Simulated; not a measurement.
## Single-point calculation, with input and output: CH$_{6}$O$_{2}$Si$_{2}$ (charge +1)

CH$_{6}$O$_{2}$Si$_{2}$, charge +1, multiplicity 2, computed with UKS wB97X-V/6-31G.

The geometry comes from this level: PBE0-D4/def2-TZVP. Figures and captions count atoms from 1; the log counts them from 0 in places.

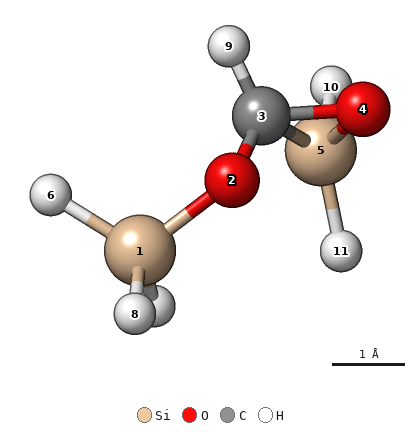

*The structure (ball-and-stick view, seen at a tilt; atoms are numbered from 1 in the order of the input).*

### Input file
```yaml
crystal:
  periodic: [false, false, false]
  atoms:
    - {symbol: Si, position_ang: [-1.843525, 0.194687, 0.176823]}
    - {symbol: O, position_ang: [-0.512769, -0.282815, 1.029832]}
    - {symbol: C, position_ang: [0.750538, 0.174789, 0.714615]}
    - {symbol: O, position_ang: [1.754450, -0.841578, 0.824388]}
    - {symbol: Si, position_ang: [1.671456, -0.359666, -0.775144]}
    - {symbol: H, position_ang: [-2.083857, 1.654747, 0.325983]}
    - {symbol: H, position_ang: [-1.647792, -0.104245, -1.268126]}
    - {symbol: H, position_ang: [-2.982223, -0.570200, 0.730888]}
    - {symbol: H, position_ang: [1.012865, 1.066632, 1.286459]}
    - {symbol: H, position_ang: [2.855580, 0.349401, -1.308469]}
    - {symbol: H, position_ang: [1.090477, -1.338751, -1.716648]}
basis:
  gaussian: {orbitals: 6-31G}
total_charge: 1
magnetization: {spin_polarized: true, initial_magnetization: 1}
hamiltonian: {xc: {name: wB97X-V}}
accuracy: high
output: {forces: true}
```

Machine: 4 threads of Arm Neoverse V2, 23 GiB of memory available, shared host.

Command:
```bash
dft run in.yaml --threads 4 --pin off --events-out ev --progress --plain --max-ram 10444MiB
```

### Output
```
Functional definition: wB97X-V
  name "wB97X-V"
  cite "Mardirossian & Head-Gordon, Phys. Chem. Chem. Phys. 16, 9904 (2014) doi:10.1039/C3CP54374A"
  cite "Becke, J. Chem. Phys. 107, 8554 (1997) doi:10.1063/1.475007"
  cite "Vydrov & Van Voorhis, J. Chem. Phys. 133, 244103 (2010) doi:10.1063/1.3521275"
  parameter omega = 0.3/bohr
  parameter cx = 0.167
  parameter cx1 = 0.603
  parameter cx2 = 1.194
  parameter css0 = 0.556
  parameter css1 = -0.257
  parameter cos0 = 1.219
  parameter cos1 = -1.850
  parameter b = 6.0
  parameter c = 0.01
  exchange = spin_sum(e_x_unif_sr(omega)*poly(b97_u_x, 1 - cx, cx1, cx2)) + cx*exact_x_sr(omega) + exact_x_lr(omega)
  correlation = spin_sum(e_c_pw_same_spin*poly(b97_u_same, css0, css1))
      + integral(e_c_pw_opposite_spin*poly(b97_u_opposite, cos0, cos1)) + vv10(b, c)
1657 factors; integrals over basis functions are off by at most 3.8e-9 eV
425 factors; integrals over basis functions are off by at most 2.1e-9 eV
mean field evaluation 1: about -20953.3240 eV, gradient 5.0e1 eV
mean field evaluation 2: about -20946.4114 eV, gradient 6.8e1 eV
mean field evaluation 4: about -20963.7351 eV, gradient 4.9e0 eV
mean field evaluation 8: about -20964.0371 eV, gradient 2.9e-1 eV
mean field evaluation 16: about -20964.0478 eV, gradient 1.1e-2 eV
mean field evaluation 32: about -20964.0478 eV, gradient 5.6e-6 eV
mean field -20964.04783141 eV, -770.4145478622 hartree, gradient 5.0e-8 eV, S^2 0.754252; 4 other end points of the search recorded, 0 dependent functions left out
the calculation of the forces begins
reference -20964.04783121 eV, -770.4145478551 hartree; 28, 27 occupied and 37, 38 virtual orbitals, 1657 factors
Total energy: -20964.04783121 eV, -770.4145478551 hartree
Atom 0 at    -1.843525     0.194687     0.176823 Å, force    -5.411846     1.326310    -1.932416 eV/Å
Atom 1 at    -0.512769    -0.282815     1.029832 Å, force     5.313901    -0.337100     0.244778 eV/Å
Atom 2 at     0.750538     0.174789     0.714615 Å, force    -2.523942    -0.668975     5.812109 eV/Å
Atom 3 at     1.754450    -0.841578     0.824388 Å, force    -0.250821    -0.385515     2.480444 eV/Å
Atom 4 at     1.671456    -0.359666    -0.775144 Å, force     2.653827    -1.098341    -6.353695 eV/Å
Atom 5 at    -2.083857     1.654747     0.325983 Å, force     0.279021     0.153743     0.106627 eV/Å
Atom 6 at    -1.647792    -0.104245    -1.268126 Å, force     0.364482    -0.161962    -0.056819 eV/Å
Atom 7 at    -2.982223    -0.570200     0.730888 Å, force     0.078561    -0.111981     0.060738 eV/Å
Atom 8 at     1.012865     1.066632     1.286459 Å, force     0.069574     0.710697    -0.586000 eV/Å
Atom 9 at     2.855580     0.349401    -1.308469 Å, force    -0.154356     0.498298     0.153832 eV/Å
Atom 10 at     1.090477    -1.338751    -1.716648 Å, force    -0.418402     0.074825     0.070403 eV/Å
Dipole moment:     0.325767     0.494427    -0.727450 e Å
```

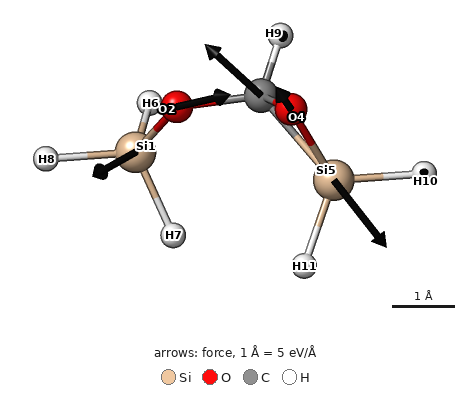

*Forces on the atoms as black arrows (ball-and-stick view, seen at a tilt; atoms are numbered from 1 in the order of the input); the smallest are left out.*

The largest act on Si5 (6.97 eV/Å); C3 (6.37 eV/Å); Si1 (5.90 eV/Å); O2 (5.33 eV/Å), among others. The geometry is not a stationary point of this energy.

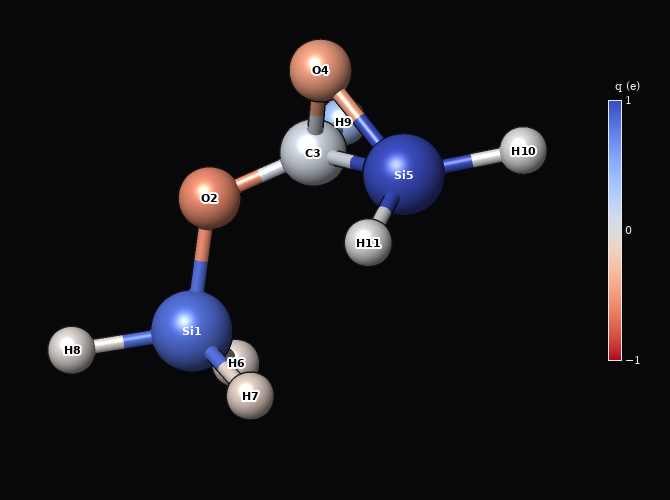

*Mulliken charges, as the colour of each atom (ball-and-stick view, seen at a tilt; atoms are numbered from 1 in the order of the input; Mulliken charges depend strongly on the basis).*

By element: Si +0.82 to +0.99, O −0.55 to −0.45, C +0.07 and H −0.10 to +0.32 e.

### Results in brief

```json
{"quantity": "outcome", "value": "converged"}
{"quantity": "total energy", "value": "−20964.0478 eV"}
{"quantity": "⟨S²⟩", "value": "0.754"}
{"quantity": "SCF solution under orbital rotations", "value": "stable"}
{"quantity": "largest force (length of the vector)", "value": "6.973 eV/Å"}
{"quantity": "wall time", "value": "48 s (CPU time 3.1 min)"}
{"quantity": "peak memory", "value": "0.77 GiB"}
```
